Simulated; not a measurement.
## Run report: VH2, geometry relaxation

The run: geometry relaxation of VH2 (Fm-3m, 3 atoms in the cell). Method and program: DFT PBEsol, scalar-relativistic, plane waves, PAW, no spin polarisation.

The structure was made by swapping elements on the sites of another compound; it need not be a known phase. It belongs to a series of runs on one base structure; here: Nb -> V on all its sites, cell and atoms relaxed. Figures and captions count atoms from 1; the log counts them from 0 in places.

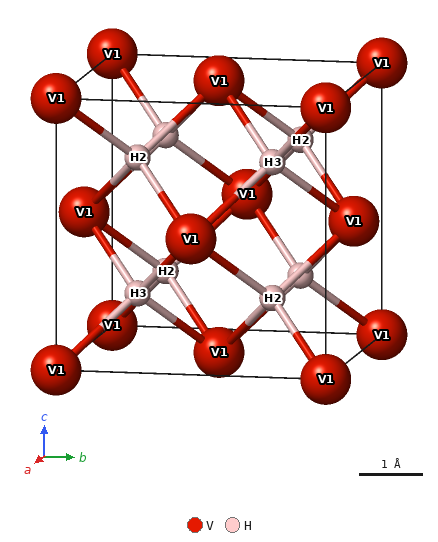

Figure 1. The structure as given in the input (ball-and-stick view of the cell 4 times as large as that of the calculation, set on its symmetry axes, seen slightly off an axis; atoms are numbered from 1 in the order of the input). An atom can appear more than once, as a periodic image. Near neighbours in the periodic cell (some may lie outside the picture): V has 8 H at 1.90 Å; H has 4 V at 1.90 Å.

Input:
```yaml
crystal:
  lattice:
    - [0.0, 2.192687707, 2.192687707]
    - [2.192687707, 0.0, 2.192687707]
    - [2.192687707, 2.192687707, 0.0]
  atoms:
    - { symbol: V, position: [0.0, 0.0, 0.0] }
    - { symbol: H, position: [0.25, 0.25, 0.25] }
    - { symbol: H, position: [0.75, 0.75, 0.75] }
basis:
  ecutwfc: 420
kpoints:
  mp_grid: { grid: [8, 8, 8] }
hamiltonian:
  xc: pbesol
scf:
  occupations: { method: gaussian, width: 0.1 }
output:
  forces: true
  stress: true
  eigenvalues: true
relax:
  adjacent_minimum: "off"
  f_tol: 0.05
  max_steps: 60
  cell: { stress_tol: 0.5 }
```

Machine: 1 thread of Arm Neoverse V1, 24 GiB of memory available, shared host.

Launch command:
```bash
dft run input.yaml --threads 1 --pin off --max-ram 2560MiB --backend cpu --events-out ev --progress --plain --runs-dir out
```

The program's output:
```
Engine: dft, aarch64-unknown-linux-gnu
Pseudopotentials: kind: paw
Pseudopotential: V, paw, valence charge 13, recommended cutoff 420 eV (normal), V.paw
Pseudopotential: H, paw, valence charge 1, recommended cutoff 420 eV (normal), H.paw
Functional definition: PBEsol
  exchange = pbesol_x
  correlation = pbesol_c
Crystal: 3 atoms, lattice volume = 21.084 Å³
Basis set: ecut = 420 eV, 411 PW (Γ), exchange–correlation on 48×48×48 points (8 copies of the dense FFT grid, shifted against one another)
Bands: 12, of which v1, the nominal top of the filled ones, is band 8 counted from 1 (7 counted from 0)
Symmetry: 48 space group operations
Space group: Fm-3m (ITA 225), of the structure as read, at distance tolerance 2.8e-5 Å
k-points: 29 of 512
Non-local potential: V, projectors of the file, l = 0: 3, l = 1: 2, l = 2: 3, l = 3: 1
Non-local potential: H, projectors of the file, l = 0: 2, l = 1: 1
PAW form: soft (Blöchl's): semilocal exchange-correlation on the pseudo side does not see the compensation charge
PAW frozen core: V, regenerated for the run's functional, and the local potential with it (the file was generated under x = pbe(κ = 0.804, μ = 0.2195149727645171), c = pbe(β = 0.06672455060314922))
PAW one-centre angular grid: V, 590 points (default); XC on 64 Gauss nodes
PAW one-centre angular grid: H, 110 points (default); XC on 64 Gauss nodes
Initial density: superposition of atomic densities (neutral atoms: chi_scale 0, normalization atom), corrected by the library's trained network
Initial wavefunctions: pseudopotential atomic-orbital guess
Functional: x = pbesol(κ = 0.804, μ = 0.12345679012345678), c = pbesol(β = 0.046)
SCF iter   1: F=—  HF=-2917.208829 eV  |F-HF|=—  |Δ(HF+E_count)|=         —  Δρ=9.90e-3  dr2=1.17e-2  ethr=1.77e-3  ⟨swp⟩=4.0  Hψ=1613  notcnv=0
preconditioner: auto → none  [metal: Δε(μ)=0.052 eV  Ē_g=7.290 eV  σ=0.100 eV  W_gap=0.29  n_scr=8 (ndim 8)  ℏωp=21.4 eV  f_vac=0.000  D(μ)=2.45/eV (n_scr^D=26)  sad-step TF]
SCF iter   2: F=—  HF=-2917.206239 eV  |F-HF|=—  |Δ(HF+E_count)|=   2.59e-3  Δρ=5.07e-3  dr2=3.20e-3  ethr=7.80e-5  ⟨swp⟩=2.0  Hψ=661  notcnv=0  defer=1
SCF iter   3: F=—  HF=-2917.205278 eV  |F-HF|=—  |Δ(HF+E_count)|=   9.61e-4  Δρ=5.01e-4  dr2=3.18e-5  ethr=2.13e-5  ⟨swp⟩=2.4  Hψ=441  notcnv=0  defer=1
SCF iter   4: F=—  HF=-2917.205260 eV  |F-HF|=—  |Δ(HF+E_count)|=   1.74e-5  Δρ=8.49e-5  dr2=8.83e-7  ethr=2.12e-7  ⟨swp⟩=2.4  Hψ=528  notcnv=0  defer=1
iter 5 did not close the SCF: its close was put off for the readings that it lacked (scf_convergence_deferred on its scf_iter line)
SCF iter   5: F=-2917.205261 eV  HF=-2917.205261 eV  |F-HF|=5.20e-9  |Δ(HF+E_count)|=   2.86e-7  Δρ=7.08e-6  dr2=8.20e-9  ethr=5.88e-9  ⟨swp⟩=2.8  Hψ=513  notcnv=0  defer=1
SCF iter   6: F=-2917.205261 eV  HF=-2917.205261 eV  |F-HF|=5.00e-11  |Δ(HF+E_count)|=  8.27e-10  Δρ=7.36e-7  dr2=8.02e-11  ethr=5.47e-11  ⟨swp⟩=2.3  Hψ=1093  notcnv=0
SCF 1 converged in 6 iterations: F = -2917.205261 eV  dr2 = 8.02e-11
  greatest PAW one-centre occupation: 0.999 electrons in one spin orbital (limit 2), on the V atom at site 0 (counted from 0), in its partial waves of l = 0
relax step   1: F+E_penalty+E_count = -2917.20526076 eV  Δ(F+E_penalty+E_count) = +0.000e0 eV  max|allowed force component| = 5.782e-19 eV/Å  Δτ_max = 0.0000 Å  P = -21.456 GPa  Ω = 21.084 Å³  (6 SCF iters, dr2 threshold 1.00e-7 eV, accepted)
Crystal: 3 atoms, lattice volume = 18.149 Å³
Basis set: ecut = 420 eV, 339 PW (Γ), exchange–correlation on 48×48×48 points (8 copies of the dense FFT grid, shifted against one another)
Initial density: handed on by an earlier stage of this run
Initial wavefunctions: those handed on with the density
iter 1 solved again at ethr=6.37e-4 eV; its pass at ethr=3.10e-3 eV (dr2=9.55e-2 eV) is discarded
SCF iter   1: F=—  HF=-2917.466887 eV  |F-HF|=—  |Δ(HF+E_count)|=         —  Δρ=2.42e-2  dr2=9.57e-2  ethr=6.37e-4  ⟨swp⟩=1.0  Hψ=2154  notcnv=0
preconditioner: auto → none  [metal: Δε(μ)=0.065 eV  Ē_g=8.429 eV  σ=0.100 eV  W_gap=0.36  n_scr=8 (ndim 8)  ℏωp=23.1 eV  f_vac=0.000  D(μ)=1.99/eV (n_scr^D=26)]
SCF iter   2: F=—  HF=-2917.442054 eV  |F-HF|=—  |Δ(HF+E_count)|=   2.48e-2  Δρ=8.97e-3  dr2=1.22e-2  ethr=6.37e-4  ⟨swp⟩=2.1  Hψ=516  notcnv=0
SCF iter   3: F=—  HF=-2917.438338 eV  |F-HF|=—  |Δ(HF+E_count)|=   3.72e-3  Δρ=1.06e-3  dr2=1.61e-4  ethr=8.11e-5  ⟨swp⟩=2.0  Hψ=479  notcnv=0
SCF iter   4: F=—  HF=-2917.438296 eV  |F-HF|=—  |Δ(HF+E_count)|=   4.14e-5  Δρ=1.46e-4  dr2=1.31e-6  ethr=1.07e-6  ⟨swp⟩=1.8  Hψ=497  notcnv=0
iter 5 did not close the SCF: its close was put off for the readings that it lacked (scf_convergence_deferred on its scf_iter line)
SCF iter   5: F=-2917.438297 eV  HF=-2917.438297 eV  |F-HF|=3.03e-9  |Δ(HF+E_count)|=   1.07e-6  Δρ=4.16e-6  dr2=2.48e-9  ethr=8.71e-9  ⟨swp⟩=1.7  Hψ=411  notcnv=0
SCF iter   6: F=-2917.438297 eV  HF=-2917.438297 eV  |F-HF|=2.73e-12  |Δ(HF+E_count)|=  7.10e-10  Δρ=2.06e-7  dr2=2.87e-12  ethr=1.65e-11  ⟨swp⟩=1.0  Hψ=1005  notcnv=0
SCF 2 converged in 6 iterations: F = -2917.438297 eV  dr2 = 2.87e-12
  greatest PAW one-centre occupation: 1.000 electrons in one spin orbital (limit 2), on the V atom at site 0 (counted from 0), in its partial waves of l = 0
relax step   2: F+E_penalty+E_count = -2917.43829738 eV  Δ(F+E_penalty+E_count) = -2.330e-1 eV  max|allowed force component| = 3.277e-18 eV/Å  Δτ_max = 0.0000 Å  P = -0.739 GPa  Ω = 18.149 Å³  energy of the carried Pulay correction = +4.377e-3 eV  (6 SCF iters, dr2 threshold 3.00e-7 eV, accepted)
Crystal: 3 atoms, lattice volume = 18.059 Å³
iter 1 solved again at ethr=7.48e-7 eV; its pass at ethr=3.10e-3 eV (dr2=1.12e-4 eV) is discarded
SCF iter   1: F=—  HF=-2917.438629 eV  |F-HF|=—  |Δ(HF+E_count)|=         —  Δρ=8.56e-4  dr2=1.19e-4  ethr=7.48e-7  ⟨swp⟩=1.0  Hψ=1815  notcnv=0
preconditioner: auto → none  [metal: Δε(μ)=0.059 eV  Ē_g=8.329 eV  σ=0.100 eV  W_gap=0.32  n_scr=8 (ndim 8)  ℏωp=23.1 eV  f_vac=0.000  D(μ)=2.07/eV (n_scr^D=26)]
SCF iter   2: F=—  HF=-2917.438600 eV  |F-HF|=—  |Δ(HF+E_count)|=   2.90e-5  Δρ=3.28e-4  dr2=1.62e-5  ethr=7.48e-7  ⟨swp⟩=1.9  Hψ=394  notcnv=0
iter 3 did not close the SCF: its close was put off for the readings that it lacked (scf_convergence_deferred on its scf_iter line)
SCF iter   3: F=-2917.438595 eV  HF=-2917.438595 eV  |F-HF|=1.43e-7  |Δ(HF+E_count)|=   4.89e-6  Δρ=3.65e-5  dr2=1.97e-7  ethr=1.08e-7  ⟨swp⟩=2.0  Hψ=427  notcnv=0
iter 4 did not close the SCF: its close was put off for the readings that it lacked (scf_convergence_deferred on its scf_iter line)
SCF iter   4: F=-2917.438595 eV  HF=-2917.438595 eV  |F-HF|=1.17e-9  |Δ(HF+E_count)|=   2.95e-8  Δρ=5.60e-6  dr2=1.90e-9  ethr=1.31e-9  ⟨swp⟩=2.2  Hψ=482  notcnv=0
iter 5 did not close the SCF: its close was put off for the readings that it lacked (scf_convergence_deferred on its scf_iter line)
SCF iter   5: F=-2917.438595 eV  HF=-2917.438595 eV  |F-HF|=1.82e-12  |Δ(HF+E_count)|=   1.35e-9  Δρ=1.35e-7  dr2=1.26e-12  ethr=1.27e-11  ⟨swp⟩=1.9  Hψ=457  notcnv=0
SCF iter   6: F=-2917.438595 eV  HF=-2917.438595 eV  |F-HF|=9.09e-13  |Δ(HF+E_count)|=    0.00e0  Δρ=8.34e-9  dr2=5.60e-15  ethr=1.00e-12  ⟨swp⟩=1.0  Hψ=812  notcnv=0
SCF 3 converged in 6 iterations: F = -2917.438595 eV  dr2 = 5.60e-15
relax step   3: F+E_penalty+E_count = -2917.43859470 eV  Δ(F+E_penalty+E_count) = -2.973e-4 eV  max|allowed force component| = 2.024e-18 eV/Å  Δτ_max = 0.0000 Å  P = +0.195 GPa  Ω = 18.059 Å³  energy of the carried Pulay correction = +4.521e-3 eV  (6 SCF iters, dr2 threshold 3.00e-7 eV, accepted)
Basis set: ecut = 420 eV, 339 PW (Γ), exchange–correlation on 40×40×40 points (8 copies of the dense FFT grid, shifted against one another)
Initial wavefunctions: pseudopotential atomic-orbital guess (no wavefunctions were taken with the density)
iter 1 solved again at ethr=3.11e-8 eV; its pass at ethr=3.10e-3 eV (dr2=4.67e-6 eV) is discarded
SCF iter   1: F=—  HF=-2917.434808 eV  |F-HF|=—  |Δ(HF+E_count)|=         —  Δρ=5.16e-4  dr2=4.93e-6  ethr=3.11e-8  ⟨swp⟩=2.0  Hψ=2456  notcnv=0
preconditioner: auto → none  [metal: Δε(μ)=0.059 eV  Ē_g=8.324 eV  σ=0.100 eV  W_gap=0.32  n_scr=8 (ndim 8)  ℏωp=23.1 eV  f_vac=0.000  D(μ)=2.07/eV (n_scr^D=26)]
SCF iter   2: F=—  HF=-2917.434831 eV  |F-HF|=—  |Δ(HF+E_count)|=   2.23e-5  Δρ=2.62e-4  dr2=1.38e-6  ethr=3.11e-8  ⟨swp⟩=2.7  Hψ=574  notcnv=0
SCF iter   3: F=—  HF=-2917.434830 eV  |F-HF|=—  |Δ(HF+E_count)|=   1.07e-6  Δρ=2.07e-5  dr2=4.43e-8  ethr=9.22e-9  ⟨swp⟩=2.0  Hψ=408  notcnv=0
iter 4 did not close the SCF: its close was put off for the readings that it lacked (scf_convergence_deferred on its scf_iter line)
SCF iter   4: F=-2917.434830 eV  HF=-2917.434830 eV  |F-HF|=4.96e-10  |Δ(HF+E_count)|=   4.03e-9  Δρ=3.62e-6  dr2=5.43e-10  ethr=2.95e-10  ⟨swp⟩=2.2  Hψ=533  notcnv=0
iter 5 did not close the SCF: its close was put off for the readings that it lacked (scf_convergence_deferred on its scf_iter line)
SCF iter   5: F=-2917.434830 eV  HF=-2917.434830 eV  |F-HF|=9.09e-13  |Δ(HF+E_count)|=  5.54e-10  Δρ=1.52e-7  dr2=1.46e-12  ethr=3.62e-12  ⟨swp⟩=2.5  Hψ=493  notcnv=0
SCF iter   6: F=-2917.434830 eV  HF=-2917.434830 eV  |F-HF|=9.09e-13  |Δ(HF+E_count)|=  4.55e-13  Δρ=1.75e-8  dr2=1.34e-14  ethr=1.00e-12  ⟨swp⟩=1.0  Hψ=812  notcnv=0
SCF 4 converged in 6 iterations: F = -2917.434830 eV  dr2 = 1.34e-14
relax step   4: F+E_penalty+E_count = -2917.43482968 eV  Δ(F+E_penalty+E_count) = +3.765e-3 eV  max|allowed force component| = 3.084e-18 eV/Å  Δτ_max = 0.0000 Å  P = +0.109 GPa  Ω = 18.059 Å³  stress off target by 1.09e-1 GPa  SCF on the basis re-selected at this cell (its energy is not comparable with the rows above)  (6 SCF iters)
```

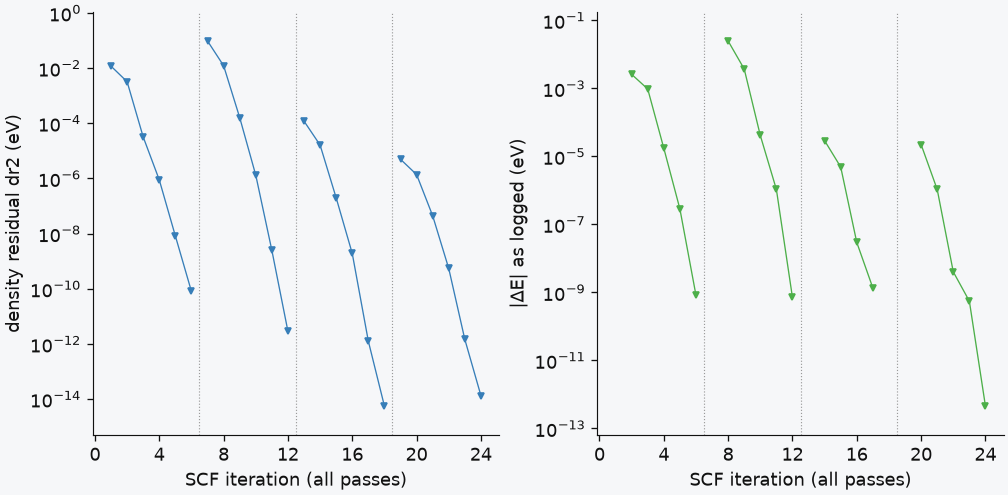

Figure 2. Convergence of the self-consistent field: density residual dr2 and size of the energy change against the SCF iteration. The dotted lines part the SCF passes of the relaxation: geometry steps, rejected trials and re-solves on a re-selected basis. The passes take 6, 6, 6 and 6 iterations.

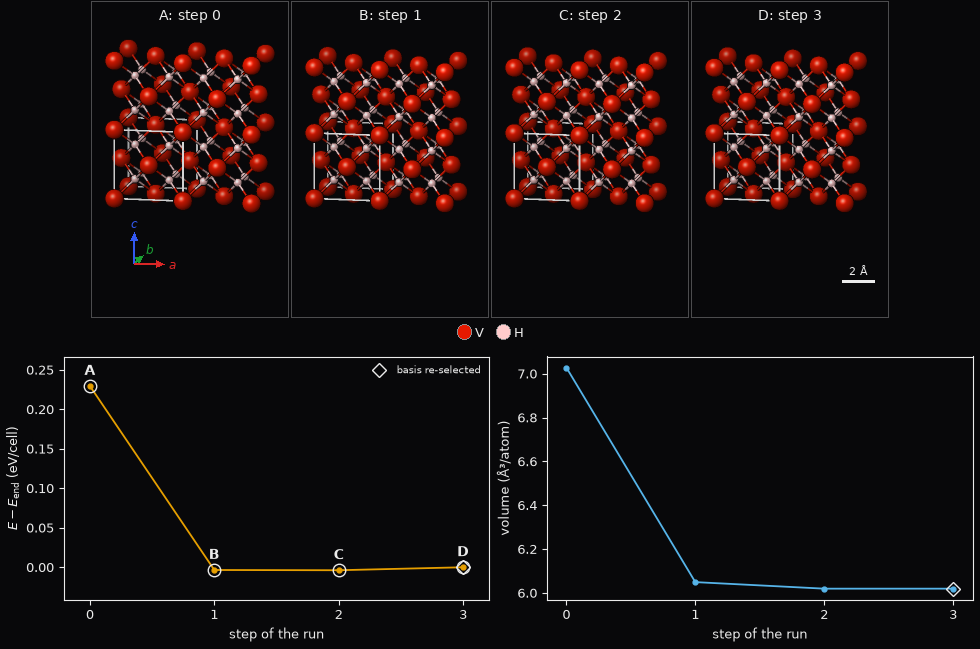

Figure 3. Frames of the relaxation (ball-and-stick view of the cell 4 times as large as that of the calculation, set on its symmetry axes, repeated 2 × 1 × 2, seen slightly off an axis) above the curves, on which the letters mark them (the first geometry is step 0 here and step 1 in the log).

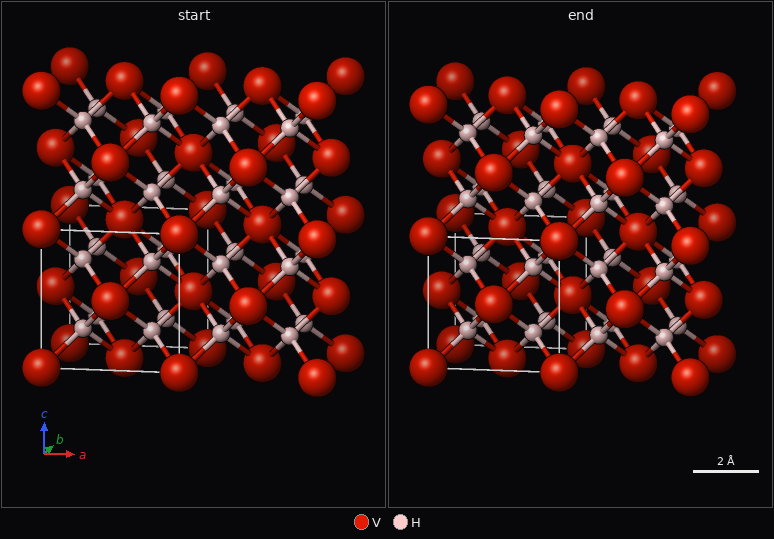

Figure 4. Before (left) and after (right) the relaxation, at one scale (ball-and-stick view of the cell 4 times as large as that of the calculation, set on its symmetry axes, repeated 2 × 1 × 2, seen slightly off an axis). The energy falls by 0.233 eV per cell of the calculation in 2 geometry steps. All forces vanish by symmetry, so only the cell relaxes. Pressure: −21.46 GPa at the start and 0.11 GPa at the end. No atom moves by more than 0.005 Å relative to the cell. The volume changes by −14.3 %, with a = b = c 4.385 → 4.165 Å (−5.0 %). Among the contacts that change: V1–H2 1.899 → 1.803 Å. The space group stays Fm-3m (No. 225). A last SCF at the same geometry on a re-selected plane-wave basis shifts the energy by +3.8 meV per cell of the calculation. (Atoms are counted from 1 in the order of the input.)

```
basis re-selected at this cell: Δ(F+E_penalty+E_count) = +3.765e-3 eV, ΔP = -0.086 GPa vs the last step (what re-selecting the basis moved, of the pressure what is left beyond the Pulay correction that the steps carried, after the strain that the cell walked since its last selection, with what the two solves' SCF thresholds leave and, on support functions, any second-order correction that the steps lacked; it is no measure of the basis error at this ecutwfc). The dense FFT grid was sized anew with the basis: this SCF ran on 20×20×20 points, the steps before it on 24×24×24, so part of this shift can come from that change (see relax.cell in the input reference). This SCF's stress stands 1.09e-1 GPa from its target on what of the cell is left free (relax.cell.stress_tol is 5.00e-1 GPa) and its largest allowed force component is 3.08e-18 eV/Å (relax.f_tol is 5.00e-2 eV/Å): within both
SCF converged after 6 iterations
Free energy (F): -2917.434830 eV
Harris-Foulkes:  -2917.434830 eV  (|F-HF|=9.09e-13)
Internal energy: -2917.424463 eV  (E = F + TS)
E sigma→0 (E₀):  -2917.429646 eV
Entropy (-TS):   -0.010367 eV (-3.456 meV/atom)
Fermi energy:    14.175663 eV
--- Per-component energies (eV) ---
  E_band       = -176.515560
  E_kinetic    = 367.592405
  E_local      = -1038.578802  (includes V_loc(G=0)·N_el)
  E_nonlocal   = -41.138047
  E_hartree    = 462.864165
  E_xc         = -149.025307
  E_vxc        = -190.420198  (∫ρ·V_xc dr)
  E_paw        = -1088.052064  (= ΣΔE_a)
  E_vpaw       = -199.696780  (= ΣTr[D̂ρ^β])
  E_aug_tail   = -0.002470  (compensation charges beyond the density's cutoff)
  E_ewald      = -1431.234023
  E_core_change = 0.149679  (= ΣΔE_core)
  E_smearing   = -0.010367  (= −TS)
  E_closure    = 0.000000  (closes the sum)
  Σ components = -2917.434830   (vs F -2917.434830, Δ=0.00e0)
--- Forces (eV/Å), atoms counted from 1 ---
  atom   1  V      0.00000000    -0.00000000    -0.00000000
  atom   2  H      0.00000000    -0.00000000    -0.00000000
  atom   3  H      0.00000000     0.00000000     0.00000000
  max |Σ_I F_I| component: 2.02e-18 eV/Å
--- Stress (GPa, compression-positive) ---
        0.108870      -0.000000      -0.000000
       -0.000000       0.108870      -0.000000
       -0.000000      -0.000000       0.108870
  P = ⅓ Tr σ = 0.1089 GPa (1.089 kbar)
--- Band table (eV; the first three rows and the last of 29) ---
  k-point 0: bands = ["-50.0991", "-23.8675", "-23.8675", "-23.8675", "2.3829", "13.1103", "13.1103", "13.1103", "14.9779", "14.9779", "15.5033", "30.5568"]
  k-point 1: bands = ["-50.0893", "-23.9333", "-23.8757", "-23.8757", "2.8131", "11.6334", "13.2659", "13.2659", "14.8975", "14.8975", "17.2159", "27.5899"]
  k-point 2: bands = ["-50.0655", "-24.0897", "-23.8953", "-23.8953", "3.9630", "9.9102", "13.4517", "13.4517", "14.9747", "14.9747", "19.1791", "24.4854"]
  k-point 28: bands = ["-50.0096", "-24.1547", "-24.1547", "-24.0182", "7.9124", "7.9124", "11.2837", "14.5131", "15.9232", "17.8841", "17.8841", "20.8932"]
--- Relaxed structure (3 steps of the walk, 3 accepted, 1 SCFs on fresh bases) ---
  F+E_penalty+E_count = -2917.43482968 eV   max|allowed force component| = 3.084e-18 eV/Å   (the final SCF, on the basis selected at the relaxed cell)
  cell:  # Å, volume = 18.0590 Å³
    - [-5.955216063446721e-34, 2.082354219945824, 2.082354219945824]
    - [2.082354219945824, 5.700447461801942e-34, 2.082354219945824]
    - [2.082354219945824, 2.082354219945824, 7.579365898932191e-34]
  atoms:
    - { symbol: V, position: [-1.8462720627845515e-34, 2.6022409871086824e-34, 1.8272108191051739e-34] }
    - { symbol: H, position: [0.25, 0.25, 0.25] }
    - { symbol: H, position: [0.7500000000000001, 0.7500000000000001, 0.7500000000000001] }
```

Trajectory as extended XYZ (Å, eV, eV/Å), 4 frames, from step=1 to step=4:
```
3
Lattice="0.0000 2.1927 2.1927 2.1927 0.0000 2.1927 2.1927 2.1927 0.0000" Properties=species:S:1:pos:R:3:forces:R:3 step=1 energy=-2917.20526 pressure_GPa=-21.46
V     0.0000    0.0000    0.0000    0.0000   0.0000   0.0000
H     1.0963    1.0963    1.0963    0.0000   0.0000   0.0000
H     3.2890    3.2890    3.2890    0.0000   0.0000   0.0000
3
Lattice="0.0000 2.0858 2.0858 2.0858 0.0000 2.0858 2.0858 2.0858 0.0000" Properties=species:S:1:pos:R:3:forces:R:3 step=2 energy=-2917.43830 pressure_GPa=-0.74
V     0.0000    0.0000    0.0000    0.0000   0.0000   0.0000
H     1.0429    1.0429    1.0429    0.0000   0.0000   0.0000
H     3.1287    3.1287    3.1287    0.0000   0.0000   0.0000
3
Lattice="0.0000 2.0824 2.0824 2.0824 0.0000 2.0824 2.0824 2.0824 0.0000" Properties=species:S:1:pos:R:3:forces:R:3 step=3 energy=-2917.43860 pressure_GPa=0.20
V     0.0000    0.0000    0.0000    0.0000   0.0000   0.0000
H     1.0412    1.0412    1.0412    0.0000   0.0000   0.0000
H     3.1235    3.1235    3.1235    0.0000   0.0000   0.0000
3
Lattice="0.0000 2.0824 2.0824 2.0824 0.0000 2.0824 2.0824 2.0824 0.0000" Properties=species:S:1:pos:R:3:forces:R:3 step=4 energy=-2917.43483 pressure_GPa=0.11
V     0.0000    0.0000    0.0000    0.0000   0.0000   0.0000
H     1.0412    1.0412    1.0412    0.0000   0.0000   0.0000
H     3.1235    3.1235    3.1235    0.0000   0.0000   0.0000
```

Key numbers:

| quantity | value |
| --- | --- |
| outcome | converged |
| space group (tolerance 0.01 Å) | Fm-3m (225) |
| electrons treated | 15 |
| free energy | −2917.4348 eV |
| Fermi energy | 14.176 eV |
| gap on the k-point mesh | none (metallic) |
| pressure | 0.11 GPa |
| final volume | 18.06 Å³ |
| largest force (length of the vector) at the end | under 0.001 eV/Å |
| final cell | a = 2.945 Å, b = 2.945 Å, c = 2.945 Å, α = 60.00°, β = 60.00°, γ = 60.00° |
| wall time | 3.4 s |
| peak memory | 0.28 GiB |

The run has no spin polarisation, so a magnetic state may lie lower.
